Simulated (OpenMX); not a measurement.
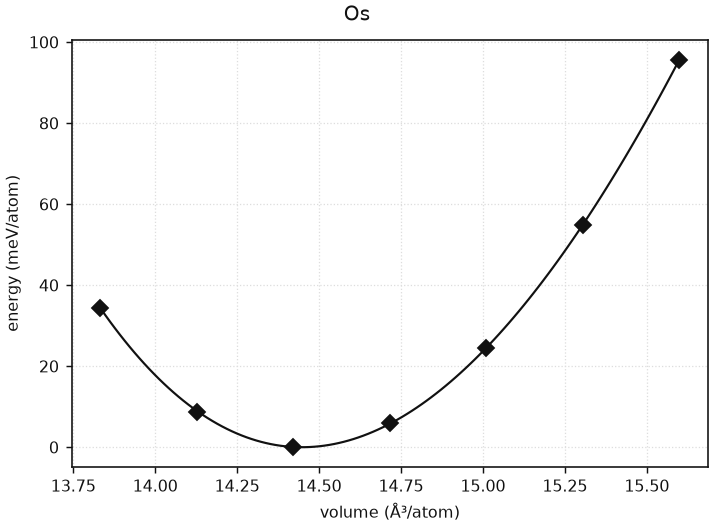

The picture above shows the energy against volume for Os, space group Fm-3m (No. 225).

Starting cell:
```
CELL_PARAMETERS angstrom
0.00000 1.94500 1.94500
1.94500 0.00000 1.94500
1.94500 1.94500 0.00000
ATOMIC_POSITIONS crystal
Os 0.00000 0.00000 0.00000
```

How it was computed, with OpenMX 3.8.5: DFT in numerical atomic orbitals with pseudopotentials, no spin polarisation; energies at scaled volumes of the given cell, shape and fractions fixed, counted from the fit's minimum, third-order Birch-Murnaghan fit. Level: PBE.

k mesh 13×13×13; occupations Fermi–Dirac; smearing width 0.05 eV; potentials OpenMX 2013 PBE set; program settings basis standard, basis files Os Os7.0-s3p2d2f1, grid cutoff 4761.99 eV, grid points 25-25-25.

### How stiff is the solid, and where is its volume at rest?

A third-order Birch–Murnaghan fit gives V0 = 14.45 Å³/atom, B0 = 386 GPa and B′ = 4.7.

Timing: 7 of the runs behind this (PBE single point) needed 78 s to 2 min of wall time each (median 1.8 min), on one thread of Arm Neoverse V1. Launch command: `openmx Os.dat -nt 1 > Os.std`. The hosts were shared with other jobs.
